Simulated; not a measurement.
# Charge state +1 of In_Ca in CaO (Fm-3m), part 2 of 2

Wanted: the geometry of In_Ca at charge +1 in CaO (Fm-3m), and the states that it brings. We take a cell of 54 host atoms with 1 Ca taken out and 1 In put in.

Plane-wave PAW DFT, r2SCAN; relaxation and single points of a defect supercell at fixed charge in a uniform background.

So far: The starting structure; Relaxation, r2SCAN.

## Step 3: Single point on the relaxed structure

Level of this step: plane-wave PAW DFT, r2SCAN; single point of a charged defect supercell on the structure relaxed with r2SCAN; PAW set soft_1.

The relaxed structure is kept and the sampling changed to a 2×2×2 shifted mesh. This run also reports how far each state near the gap is spread.

The sampling is now a 2×2×2 shifted mesh.

The input, qp1.point/input.yaml:

```yaml
crystal:
  checkpoint: "../qp1.relax.run"
  host: checkpoint
total_charge: 1
basis:
  ecutwfc: 500
  xc_grid: 2
hamiltonian:
  xc: r2scan
  pseudopotentials: { kind: paw, paw: { folder: soft_1 } }
kpoints:
  mp_grid: { grid: [2, 2, 2], shift: [0.5, 0.5, 0.5] }
scf:
  occupations: { method: fermi_dirac, width: 0.01 }
  max_iter: 80
output:
  forces: true
  eigenvalues: true
  charged_corrections:
    epsilon: 3.85
    static_epsilon: 16.67
    defect_position: [0.666667, 0.666667, 0.333333]
  eigenstates: { localisation: true }
  populations: true
  band_densities: [{ bands: [v1, v1] }, { bands: [c1, c1] }]
  write_density: true
  write_potential: true
  volumetric_format: npy
  elf: true
checkpoint:
  read: "../qp1.relax.run"
  write: "../qp1.point.run"
  compress: false
  write_wavefunctions: false
  write_every: 100000
```

Command:

```bash
> dft run input.yaml --threads 4 --pin off --max-ram 7536MiB --backend cpu --events-out ev --progress --plain --runs-dir out
```

Numbers of over 12 decimals in the logs are rounded to 6 here.

What it wrote:

```text
[...]
crystal.checkpoint: the structure is that of <dir>, a `relax` run, at its step 5: its result, under r2scan at a charge of 1 e; 54 atoms read, 0 with a starting moment; crystal.structure_sha256 for this input is
[...]
Crystal: 54 atoms, lattice volume = 744.345 Å³
Basis set: ecut = 500 eV, 18883 PW (Γ), exchange–correlation on 150×150×150 points (8 copies of the dense FFT grid, shifted against one another)
Bands: 271, of which v1, the nominal top of the filled ones, is band 217 counted from 1 (216 counted from 0)
Symmetry: 1 space group operations
[...]
k-points: 4 of 8 (time reversal used)
[...]
SCF iter   6: F=-68437.124794 eV  HF=-68437.124794 eV  |F-HF|=2.75e-9  |Δ(HF+E_count)|=   3.57e-8  Δρ=1.36e-6  dr2=9.33e-9  dr2_τ=1.82e-9  ethr=2.30e-11  ⟨swp⟩=18.0  Hψ=9260  notcnv=0
SCF 1 converged in 6 iterations: F = -68437.124794 eV  dr2 = 9.33e-9
[...]
SCF converged after 6 iterations
Free energy (F): -68437.124794 eV
[...]
Internal energy: -68437.124794 eV  (E = F + TS)
E sigma→0 (E₀):  -68437.124794 eV
Fermi energy:    9.682893 eV
[...]
--- Forces (eV/Å), atoms counted from 1 ---
  atom   1  Ca     0.00880479     0.00980610     0.00279562
  atom   2  O      0.00019222    -0.00070834    -0.00064997
  [... 10 atoms left out ...]
  atom  13  Ca     0.00559129     0.00152994    -0.00523242
  [... 14 atoms left out ...]
  atom  28  O      0.00877055     0.00931593    -0.00642257
  [... 3 atoms left out ...]
  atom  32  O      0.01334329    -0.00730117     0.00903336
  [... 1 atom left out ...]
  atom  34  O      0.00826455    -0.01142293    -0.00766799
  [... 9 atoms left out ...]
  atom  44  O     -0.00611890     0.01238676     0.00663132
  atom  45  Ca     0.00463338     0.00455758     0.00302932
  atom  46  O     -0.01103334     0.00586765    -0.00996427
  [... 2 atoms left out ...]
  atom  49  Ca     0.00513208     0.00326620     0.00179594
  atom  50  O     -0.00629370    -0.00871302     0.00620973
  atom  51  In    -0.00009805     0.00015592     0.00099396
  [... 3 atoms left out ...]
  max |Σ_I F_I| component: 7.68e-2 eV/Å
--- Charged-cell corrections in eV (Makov–Payne, q = +1.000 e, ε = 3.850 of the electrons, 16.670 with the ions) ---
[...]
E_corr1          = +0.595995  (monopole, q²α_M/2εL)
  F Makov-Payne    = n/a  (the rows are of the electrons' constant alone; dft place-levels tells what screens the charge)
[...]
--- Band table (eV) ---
[...]
[... further k-points left out ...]
--- Löwdin populations: 54 sites ---
  site symbol       q [e]
     0     Ca      8.3314
     1      O      7.3626
  [... 10 atoms left out ...]
    12     Ca      8.3224
  [... 14 atoms left out ...]
    27      O      7.2063
  [... 3 atoms left out ...]
    31      O      7.2063
  [... 1 atom left out ...]
    33      O      7.2063
  [... 9 atoms left out ...]
    43      O      7.2063
    44     Ca      8.3223
    45      O      7.2063
  [... 2 atoms left out ...]
    48     Ca      8.3223
    49      O      7.2064
    50     In     12.1240
  [... 3 atoms left out ...]
  spilling = 0.017252 (of n_electrons = 434.000000)
--- Band densities, each state counted as filled ---
  window                                       electrons  max residual (eV)  cut levels
  bands: [v1, v1]                               2.000000             1.3e-9           1
  bands: [c1, c1]                               2.000000             8.1e-5           0
```

Elapsed: 1.9 min, on 4 threads of Arm Neoverse V1, shared host; peak memory 4.7 GiB; 7.1 min of CPU time.

Under r2SCAN at a 2×2×2 shifted mesh the largest force component on this structure is 0.01 eV/Å.

States next to the filling edge at the first k-point, on the run's own zero (eigenstates.tsv). The participation number counts the atoms that a state is spread over, of 54; bands count from 0.

| spin | band | energy (eV) | occupation | participation | largest share on | share |
| --- | --- | --- | --- | --- | --- | --- |
| both | 211 | 7.163 | 2.00 | 19.6 | O54 | 0.08 |
| both | 212 | 7.163 | 2.00 | 20.5 | O26 | 0.09 |
| both | 213 | 7.163 | 2.00 | 20.1 | O26 | 0.09 |
| both | 214 | 7.281 | 2.00 | 24.3 | O8 | 0.06 |
| both | 215 | 7.427 | 2.00 | 25.2 | O52 | 0.05 |
| both | 216 | 7.427 | 2.00 | 25.2 | O26 | 0.05 |
| both | 217 | 11.932 | 0.00 | 9.7 | In51 | 0.27 |
| both | 218 | 12.269 | 0.00 | 44.3 | Ca1 | 0.03 |
| both | 219 | 12.269 | 0.00 | 44.3 | Ca11 | 0.03 |
| both | 220 | 12.302 | 0.00 | 44.6 | Ca1 | 0.03 |
| both | 221 | 12.720 | 0.00 | 43.3 | Ca1 | 0.03 |

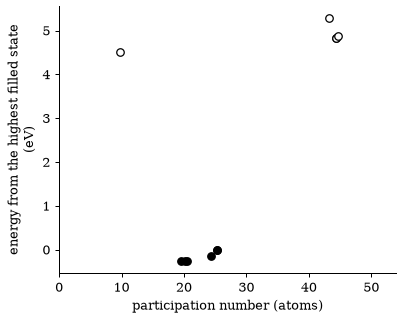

States next to the filling edge at the first k-point: energy against spread. Filled marks are occupied, open marks empty.

Under r2SCAN at the first k-point of a 2×2×2 shifted mesh, the highest filled state is spread over 25 of 54 atoms, and the lowest empty one, 4.51 eV above it, is spread over 10 of 54 atoms.

Valence electrons by atom (Löwdin), nearest atoms first, with the excess over far atoms of the same element, which can also hold differences between inequivalent host sites (the log counts sites from 0):

| atom | distance from the centre (Å) | electrons | excess |
| --- | --- | --- | --- |
| In51 | 0.01 | 12.124 | - |
| O44 | 2.27 | 7.206 | -0.156 |
| O32 | 2.28 | 7.206 | -0.156 |
| O28 | 2.28 | 7.206 | -0.156 |
| O50 | 2.28 | 7.206 | -0.156 |
| O46 | 2.28 | 7.206 | -0.156 |
| O34 | 2.29 | 7.206 | -0.156 |
| Ca49 | 3.39 | 8.322 | -0.011 |

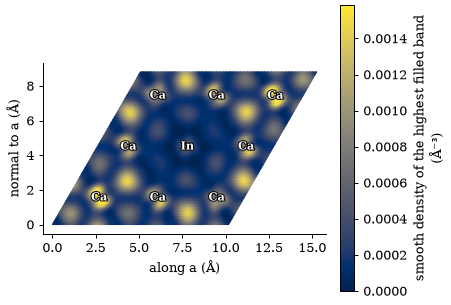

Smooth density of the highest filled band in the ac plane at fractional y = 0.667, through the centre, with atoms of Ca and In within 0.45 Å of it.

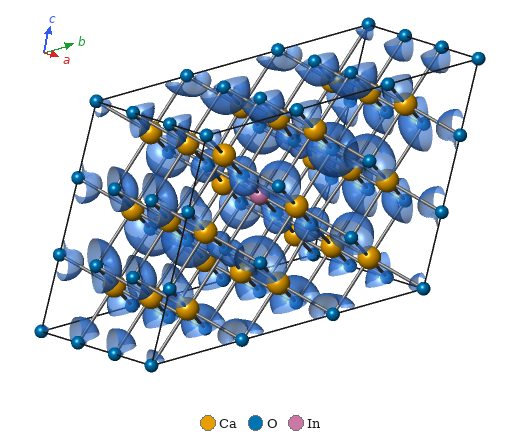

Surface of smooth density of the highest filled band = 0.0078 Å⁻³, which holds about 70 % of the integral of its size. Bonds to atoms that aren't drawn are left out.

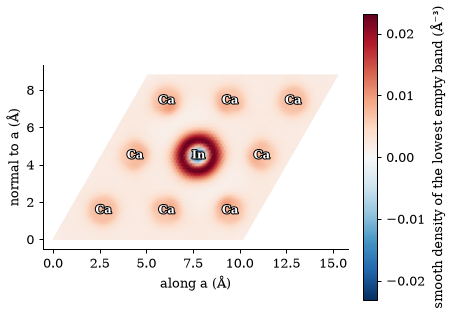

Smooth density of the lowest empty band in the ac plane at fractional y = 0.667, through the centre, with atoms of Ca and In within 0.45 Å of it.

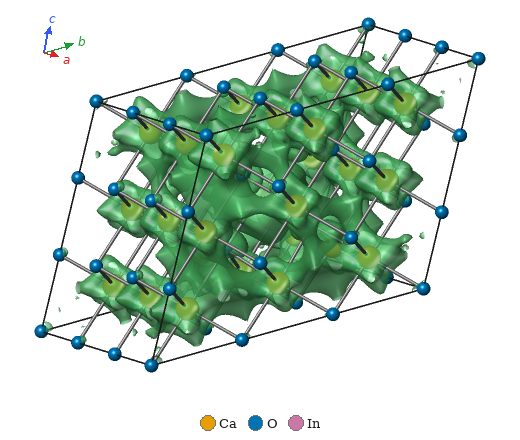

Surfaces of smooth density of the lowest empty band = ±0.0034 Å⁻³, which hold about 50 % of the integral of its size. The two colours are the two signs. Bonds to atoms that aren't drawn are left out.

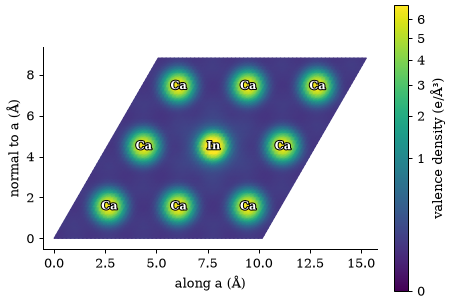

Valence density in the ac plane at fractional y = 0.667, through the centre, with atoms of Ca and In within 0.45 Å of it. It is the smooth field of the valence electrons, not physical close to the nuclei. The colour scale is stretched toward low values.

From the caveats of place-levels on the r2SCAN run of this state at a 2×2×2 shifted mesh, each cut to its opening words:

- charge +1: it parts from the run at its places by a charge that spreads by about 3 Å along one vector (1.4 Å or more is wide), by its potential at epsilon 3.85, taken for [...]
- charge +1: its alignment with the host at atomic sites is doubtful: the cell is too small to show whether the defect's potential has decayed: take a larger one

## Step 4: Results

```
charge                                                                 : +1
total moment                                                           : none, the run has no spin polarisation
energy gained in the first finished relaxation of this state as set up : 1.11 eV, from the randomly displaced start
largest displacement from the ideal sites                              : 0.12 Å
neighbours of In51                                                     : O 2.28, O 2.28, O 2.28, O 2.28, O 2.28, O 2.28 Å
move of In51 off its site                                              : 0.00 Å
highest filled state at the first k-point                              : spread over 25 of 54 atoms
lowest empty state at the first k-point                                : 4.51 eV above it, spread over 10 of 54 atoms
```

What this shows: At charge +1 the cell relaxes by 1.11 eV from its start (a figure that depends in part on that start) in its first finished relaxation; after the last one (r2SCAN) atoms stand up to 0.12 Å from the ideal sites; at the first k-point the highest filled state is spread over 25 of 54 atoms and the lowest empty one lies 4.51 eV above it. place-levels (r2SCAN) holds charge +1 at 0 μB, and puts (+1/0) at 3.59 eV (no change of the lowest state) above the valence top, with a gap of 4.20 eV. The energy fell by 1.109 eV from the randomly displaced start; against the sites as typed, O34 ends farthest off, by 0.12 Å, once the mean shift is taken out. Against a neutral run at the same places, place-levels reads the difference in charge as wide (3.01 Å where it is widest against the cell, wide from 1.44 Å); the carrier so read can be that of either run. Keep in mind: r2SCAN makes the gap too small and tends to spread out bound carriers; spin–orbit coupling, which can matter with heavy atoms, is left out.

[Logs are printed without paths, hosts, clocks, repeated set-up lines and the standing remarks that a program may print on its own settings, such as how far it seeks lower states.]

[Hosts, paths, dates, database ids (printed as entryN), source tags and the programs' standing remarks are cut or masked in the printed files.]

[A defect's name tells the site on which it was built; relaxed atoms can leave that site.]

[For some hosts the program warned that the k-mesh of the response run may be too coarse for force constants and the static dielectric constant; such warnings are not shown here.]
